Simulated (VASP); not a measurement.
# YSb: electron bands, by element

YSb, cubic, space group Fm3̄m (No. 225), with a = 6.165 Å. Calculated in VASP with the r²SCAN functional and spin–orbit coupling (a plane-wave cutoff of 350 eV and 6 × 6 × 6 k-points). The size of the dots shows how much of each state lies on each element, as shares of the weight projected on atoms.

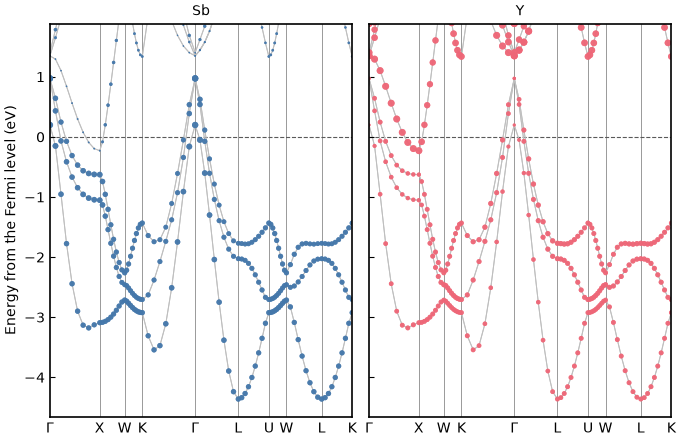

Within 0.3 eV of the Fermi level the states on these lines have 58 % of their weight on Y and 42 % on Sb.

Measured cost: 3.3 min on 4 MPI ranks of Intel Xeon Platinum 8259CL at 2.50GHz (Skylake/Cascade Lake), shared host (VASP, SCF and bands, r2SCAN, spin-orbit, YSb, 2 atoms, k-mesh 6×6×6, cutoff 350 eV).
